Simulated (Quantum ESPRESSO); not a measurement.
# BeS (F-43m): phonons against volume

Wanted: mode Grüneisen parameters of BeS and a free-energy fit over volumes.

Experimental results on record:
- heat capacity C_P per formula unit 34.2 J/mol/K and bulk modulus 105 GPa near room temperature (given in “High-Throughput Prediction of Finite-Temperature Properties using the Quasi-Harmonic Approximation”, 2016, arXiv:1603.06924)

Main program and level: Quantum ESPRESSO 7.5; DFT LDA, scalar-relativistic, plane waves, GBRV ultrasoft pseudopotentials.

The database entry behind the starting cell differs from later determinations by our own check (0.1 to 0.3 % short, probably kX units), so it need not match the best structure at ambient conditions.

## (1) The starting structure

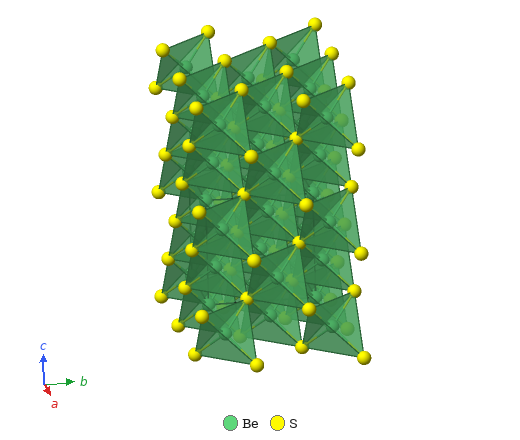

The cell as given, slightly off an axis (beryllium green, sulfur yellow). 2×1×2 cells are drawn. This picture shows the conventional cell, with its axes. Some periodic images of atoms are drawn too.

Structure file:

```cif
data_structure
_symmetry_space_group_name_H-M 'P 1'
_symmetry_Int_Tables_number 1
_cell_length_a 3.4295
_cell_length_b 3.4295
_cell_length_c 3.4295
_cell_angle_alpha 60.000
_cell_angle_beta 60.000
_cell_angle_gamma 60.000
_cell_volume 28.52
loop_
_atom_site_label
_atom_site_type_symbol
_atom_site_fract_x
_atom_site_fract_y
_atom_site_fract_z
_atom_site_occupancy
Be1 Be 0.00000 0.00000 0.00000 1
S2 S 0.25000 0.25000 0.25000 1
```

## (2) A first coarse run

Before spending time, one coarse run tells the gap and the pressure of the starting cell.

File probe.in:

```
 &control
    calculation='scf',
    prefix='x',
    outdir='./tmp',
    pseudo_dir='./pseudo',
    tprnfor=.true.,
    tstress=.true.,
    verbosity='high',
 /
 &system
    ibrav=0,
    nat=2,
    ntyp=2,
    ecutwfc=45.0,
    ecutrho=270.0,
    occupations='smearing',
    smearing='gaussian',
    degauss=0.01,
 /
 &electrons
    conv_thr=1.0d-07,
    mixing_beta=0.7,
    electron_maxstep=100,
 /
ATOMIC_SPECIES
 Be      9.0122  Be.upf
 S      32.0600  S.upf
CELL_PARAMETERS angstrom
     0.000000000    2.425000000    2.425000000
     2.425000000    0.000000000    2.425000000
     2.425000000    2.425000000    0.000000000
ATOMIC_POSITIONS crystal
 Be     0.000000000   0.000000000   0.000000000
 S      0.250000000   0.250000000   0.250000000
K_POINTS automatic
 6 6 6 0 0 0
```

Started as:

```
> OMP_NUM_THREADS=1 mpirun -n 8 pw.x -nk 8 -in probe.in > probe.out
```

The program printed:

```text
Program PWSCF v.7.5

     This program is part of the open-source Quantum ESPRESSO suite
     for quantum simulation of materials; please cite
         "P. Giannozzi et al., J. Phys.:Condens. Matter 21 395502 (2009);
         "P. Giannozzi et al., J. Phys.:Condens. Matter 29 465901 (2017);
         "P. Giannozzi et al., J. Chem. Phys. 152 154105 (2020);
     in publications or presentations arising from this work. More details at

     Message from routine setup:
     using ibrav=0 with symmetry is DISCOURAGED, use correct ibrav instead

     G-vector sticks info
     --------------------
     sticks:   dense  smooth     PW     G-vecs:    dense   smooth      PW
     Sum         769     511    163                14331     7799    1411

     Using Slab Decomposition

     bravais-lattice index     =            0
     lattice parameter (alat)  =       6.4808  a.u.
     unit-cell volume          =     192.4695 (a.u.)^3
     number of atoms/cell      =            2
     number of atomic types    =            2
     number of electrons       =        10.00
     number of Kohn-Sham states=            9
     kinetic-energy cutoff     =      45.0000  Ry
     charge density cutoff     =     270.0000  Ry
     scf convergence threshold =      1.0E-07
     mixing beta               =       0.7000
     number of iterations used =            8  plain     mixing
     Exchange-correlation=  SLA  PZ   NOGX NOGC
                           (   1   1   0   0   0   0   0)

     celldm(1)=   6.480755  celldm(2)=   0.000000  celldm(3)=   0.000000
     celldm(4)=   0.000000  celldm(5)=   0.000000  celldm(6)=   0.000000

     crystal axes: (cart. coord. in units of alat)
               a(1) = (   0.000000   0.707107   0.707107 )
               a(2) = (   0.707107   0.000000   0.707107 )
               a(3) = (   0.707107   0.707107   0.000000 )

     reciprocal axes: (cart. coord. in units 2 pi/alat)
               b(1) = ( -0.707107  0.707107  0.707107 )
               b(2) = (  0.707107 -0.707107  0.707107 )
               b(3) = (  0.707107  0.707107 -0.707107 )

     PseudoPot. # 1 for Be read from file:
     ./pseudo/Be.upf
     Pseudo is Ultrasoft, Zval =  4.0
     Using radial grid of  769 points,  6 beta functions with:
                l(1) =   0
                l(2) =   0
                l(3) =   0
                l(4) =   1
                l(5) =   1
                l(6) =   2
     Q(r) pseudized with 10 coefficients,  rinner =    1.000   1.000   1.000
                                                       1.000   1.000

     PseudoPot. # 2 for S  read from file:
     ./pseudo/S.upf
     Pseudo is Ultrasoft + core correction, Zval =  6.0
     Using radial grid of  907 points,  6 beta functions with:
                l(1) =   0
                l(2) =   0
                l(3) =   1
                l(4) =   1
                l(5) =   2
                l(6) =   2
     Q(r) pseudized with  8 coefficients,  rinner =    1.300   1.300   1.300
                                                       1.300   1.300

     atomic species   valence    mass     pseudopotential
     Be                4.00     9.01220     Be( 1.00)
     S                 6.00    32.06000     S ( 1.00)

     24 Sym. Ops. (no inversion) found

                                    s                        frac. trans.

      isym =  1     identity

 cryst.   s( 1) = (     1          0          0      )
                  (     0          1          0      )
                  (     0          0          1      )

 cart.    s( 1) = (  1.0000000 -0.0000000  0.0000000 )
                  ( -0.0000000  1.0000000  0.0000000 )
                  ( -0.0000000  0.0000000  1.0000000 )

      isym =  2     180 deg rotation - cart. axis [0,0,1]

 cryst.   s( 2) = (     0          1         -1      )
                  (     1          0         -1      )
                  (     0          0         -1      )

 cart.    s( 2) = ( -1.0000000  0.0000000  0.0000000 )
                  (  0.0000000 -1.0000000  0.0000000 )
                  (  0.0000000 -0.0000000  1.0000000 )

      isym =  3     180 deg rotation - cart. axis [0,1,0]

 cryst.   s( 3) = (     0         -1          1      )
                  (     0         -1          0      )
                  (     1         -1          0      )

 cart.    s( 3) = ( -1.0000000 -0.0000000 -0.0000000 )
                  (  0.0000000  1.0000000 -0.0000000 )
                  (  0.0000000  0.0000000 -1.0000000 )

      isym =  4     180 deg rotation - cart. axis [1,0,0]

 cryst.   s( 4) = (    -1          0          0      )
                  (    -1          0          1      )
                  (    -1          1          0      )

 cart.    s( 4) = (  1.0000000  0.0000000 -0.0000000 )
                  ( -0.0000000 -1.0000000 -0.0000000 )
                  ( -0.0000000 -0.0000000 -1.0000000 )

      isym =  5     120 deg rotation - cart. axis [-1,-1,-1]

 cryst.   s( 5) = (     0          0          1      )
[...]
cart.    s( 5) = (  0.0000000  1.0000000 -0.0000000 )
[...]
isym =  6     120 deg rotation - cart. axis [-1,1,1]

 cryst.   s( 6) = (     1         -1          0      )
[...]
cart.    s( 6) = ( -0.0000000 -1.0000000 -0.0000000 )
[...]
isym =  7     120 deg rotation - cart. axis [1,1,-1]

 cryst.   s( 7) = (    -1          1          0      )
[...]
cart.    s( 7) = ( -0.0000000  1.0000000  0.0000000 )
[...]
isym =  8     120 deg rotation - cart. axis [1,-1,1]

 cryst.   s( 8) = (     0          0         -1      )
[...]
cart.    s( 8) = (  0.0000000 -1.0000000  0.0000000 )
[...]
isym =  9     120 deg rotation - cart. axis [1,1,1]

 cryst.   s( 9) = (     0          1          0      )
[...]
cart.    s( 9) = ( -0.0000000  0.0000000  1.0000000 )
[...]
isym = 10     120 deg rotation - cart. axis [-1,1,-1]

 cryst.   s(10) = (    -1          0          1      )
[...]
cart.    s(10) = (  0.0000000 -0.0000000  1.0000000 )
[...]
isym = 11     120 deg rotation - cart. axis [1,-1,-1]

 cryst.   s(11) = (     1          0         -1      )
[...]
cart.    s(11) = (  0.0000000  0.0000000 -1.0000000 )
[...]
isym = 12     120 deg rotation - cart. axis [-1,-1,1]

 cryst.   s(12) = (     0         -1          0      )
[...]
cart.    s(12) = ( -0.0000000 -0.0000000 -1.0000000 )
[...]
13.0267

     occupation numbers
     1.0000   1.0000   1.0000   1.0000   1.0000   0.0000   0.0000   0.0000
     0.0000

          k = 0.2357 0.2357-0.2357 (   968 PWs)   bands (ev):

   -91.9055  -7.2391   0.7286   4.4924   4.4924  10.6997  11.8376  11.8376
    15.4879

     occupation numbers
     1.0000   1.0000   1.0000   1.0000   1.0000   0.0000   0.0000   0.0000
     0.0000

          k =-0.3536-0.3536 0.3536 (   978 PWs)   bands (ev):

   -91.9055  -6.7070  -0.5087   4.2865   4.2865  10.6722  11.7373  11.7373
    16.2493

     occupation numbers
     1.0000   1.0000   1.0000   1.0000   1.0000   0.0000   0.0000   0.0000
     0.0000

          k = 0.2357 0.0000-0.0000 (   966 PWs)   bands (ev):

   -91.9055  -7.9168   3.7832   4.3854   4.3854  10.1440  12.4252  12.4252
    12.4427

     occupation numbers
     1.0000   1.0000   1.0000   1.0000   1.0000   0.0000   0.0000   0.0000
     0.0000

          k = 0.3536 0.1179-0.1179 (   981 PWs)   bands (ev):

   -91.9055  -7.2835   1.6148   3.8281   3.8653  10.3129  12.6700  12.9145
    13.3196

     occupation numbers
     1.0000   1.0000   1.0000   1.0000   1.0000   0.0000   0.0000   0.0000
     0.0000

          k =-0.2357-0.4714 0.4714 (   992 PWs)   bands (ev):

   -91.9055  -6.5963  -0.0552   3.1727   3.7689  10.5569  12.5998  13.0315
    14.9963

     occupation numbers
     1.0000   1.0000   1.0000   1.0000   1.0000   0.0000   0.0000   0.0000
     0.0000

          k =-0.1179-0.3536 0.3536 (   975 PWs)   bands (ev):

   -91.9054  -6.7796   0.3355   2.8951   4.2226  11.0830  12.5135  12.5878
    15.3805

     occupation numbers
     1.0000   1.0000   1.0000   1.0000   1.0000   0.0000   0.0000   0.0000
     0.0000

          k = 0.0000-0.2357 0.2357 (   975 PWs)   bands (ev):

[...]
occupation numbers
[...]
k = 0.4714 0.0000-0.0000 (  1002 PWs)   bands (ev):

[...]
occupation numbers
[...]
k =-0.1179-0.5893 0.5893 (   987 PWs)   bands (ev):

[...]
occupation numbers
[...]
k =-0.0000-0.4714 0.4714 (   981 PWs)   bands (ev):

[...]
occupation numbers
[...]
k =-0.7071 0.0000 0.0000 (   982 PWs)   bands (ev):

   -91.9054  -6.1630   0.2966   2.6592   2.6592   8.2277  10.1189  17.8760
    17.8760

     occupation numbers
     1.0000   1.0000   1.0000   1.0000   1.0000   0.0000   0.0000   0.0000
     0.0000

          k =-0.2357-0.4714 0.7071 (   983 PWs)   bands (ev):

   -91.9055  -6.6624   0.9137   2.3112   3.3927  10.9156  12.1624  13.0374
    15.4376

     occupation numbers
     1.0000   1.0000   1.0000   1.0000   1.0000   0.0000   0.0000   0.0000
     0.0000

          k =-0.1179-0.3536 0.5893 (   988 PWs)   bands (ev):

   -91.9054  -6.2748   0.4276   1.8622   2.9071  11.3302  12.1943  14.6692
    15.3826

     occupation numbers
     1.0000   1.0000   1.0000   1.0000   1.0000   0.0000   0.0000   0.0000
     0.0000

          k =-0.7071 0.2357 0.0000 (   978 PWs)   bands (ev):

   -91.9054  -6.1199   0.7206   1.8763   2.0825  10.2910  11.8512  15.1585
    15.6502

     occupation numbers
     1.0000   1.0000   1.0000   1.0000   1.0000   0.0000   0.0000   0.0000
     0.0000

     the Fermi energy is     6.9316 ev

!    total energy              =     -52.24915713 Ry
     estimated scf accuracy    <       0.00000002 Ry
     smearing contrib. (-TS)   =      -0.00000000 Ry
     internal energy E=F+TS    =     -52.24915713 Ry

     The total energy is F=E-TS. E is the sum of the following terms:
     one-electron contribution =     -16.67503746 Ry
     hartree contribution      =       7.92682119 Ry
     xc contribution           =     -13.28811306 Ry
     ewald contribution        =     -30.21282780 Ry

     convergence has been achieved in   6 iterations

     Forces acting on atoms (cartesian axes, Ry/au):

     atom    1 type  1   force =    -0.00000000    0.00000000    0.00000000
     atom    2 type  2   force =    -0.00000000   -0.00000000   -0.00000000
     The non-local contrib.  to forces
     atom    1 type  1   force =    -0.00000000   -0.00000000    0.00000000
     atom    2 type  2   force =    -0.00000000   -0.00000000    0.00000000
     The ionic contribution  to forces
     atom    1 type  1   force =     0.00000000    0.00000000    0.00000000
     atom    2 type  2   force =     0.00000000   -0.00000000    0.00000000
     The local contribution  to forces
     atom    1 type  1   force =     0.00000000    0.00000000   -0.00000000
     atom    2 type  2   force =    -0.00000000   -0.00000000   -0.00000000
     The core correction contribution to forces
     atom    1 type  1   force =     0.00000000    0.00000000    0.00000000
     atom    2 type  2   force =    -0.00000000    0.00000000   -0.00000000
     The Hubbard contrib.    to forces
     atom    1 type  1   force =     0.00000000    0.00000000    0.00000000
     atom    2 type  2   force =     0.00000000    0.00000000    0.00000000
     The SCF correction term to forces
     atom    1 type  1   force =     0.00000000   -0.00000000   -0.00000000
     atom    2 type  2   force =    -0.00000000    0.00000000    0.00000000

     Total force =     0.000000     Total SCF correction =     0.000000

     Computing stress (Cartesian axis) and pressure

          total   stress  (Ry/bohr**3)                   (kbar)     P=      -31.53
  -0.00021432   0.00000000   0.00000000          -31.53        0.00        0.00
   0.00000000  -0.00021432  -0.00000000            0.00      -31.53       -0.00
   0.00000000  -0.00000000  -0.00021432            0.00       -0.00      -31.53

     kinetic stress (kbar)   5826.53     -0.00     -0.00
                                0.00   5826.53     -0.00
                                0.00      0.00   5826.53

     local   stress (kbar)   -448.80      0.00      0.00
                                0.00   -448.80      0.00
                                0.00      0.00   -448.80

     nonloc. stress (kbar)   2798.86      0.00     -0.00
                                0.00   2798.86     -0.00
                                0.00     -0.00   2798.86

     hartree stress (kbar)   2019.50      0.00      0.00
                                0.00   2019.50      0.00
                                0.00      0.00   2019.50

     exc-cor stress (kbar)    533.64      0.00      0.00
                                0.00    533.64      0.00
                                0.00      0.00    533.64

     corecor stress (kbar)  -3064.00     -0.00     -0.00
                               -0.00  -3064.00     -0.00
                               -0.00     -0.00  -3064.00

     ewald   stress (kbar)  -7697.26     -0.00     -0.00
                               -0.00  -7697.26      0.00
                               -0.00      0.00  -7697.26

     hubbard stress (kbar)      0.00      0.00      0.00
                                0.00      0.00      0.00
                                0.00      0.00      0.00

     DFT-D   stress (kbar)      0.00      0.00      0.00
[...]
XDM     stress (kbar)      0.00      0.00      0.00
[...]
dft-nl  stress (kbar)      0.00      0.00      0.00
                                0.00      0.00      0.00
                                0.00      0.00      0.00

     TS-vdW  stress (kbar)      0.00      0.00      0.00
                                0.00      0.00      0.00
                                0.00      0.00      0.00

     MDB     stress (kbar)      0.00      0.00      0.00
                                0.00      0.00      0.00
                                0.00      0.00      0.00

     3D-RISM stress (kbar)      0.00      0.00      0.00
                                0.00      0.00      0.00
                                0.00      0.00      0.00

     Writing all to output data dir ./tmp/x.save/ :
     XML data file, charge density, pseudopotentials, collected wavefunctions

   JOB DONE.
```

It took 1.5 s on 8 MPI ranks of Arm Neoverse V1, shared host; 11 s of CPU time.

A gap read on the k-mesh alone can miss the band edges.

Numbers from this step:

* volume per atom: 14.26 Å³
* pressure: -3.153 GPa
* gap on the k-mesh: 2.895 eV

The start is under -3.2 GPa at this level and looks like an insulator or semiconductor on this mesh.

(Continued in part 2 of 8.)

[Logs are printed without paths, hosts, clocks, repeated set-up lines and the standing remarks that a program may print on its own settings, such as how far it seeks lower states.]

[Hosts, paths, dates, database ids (printed as entryN), source tags and the programs' standing remarks are cut or masked in the printed files.]

[A step with changed settings may run another functional than the one named; its input shows which.]

[Of the runs on displaced cells, only some may be shown.]
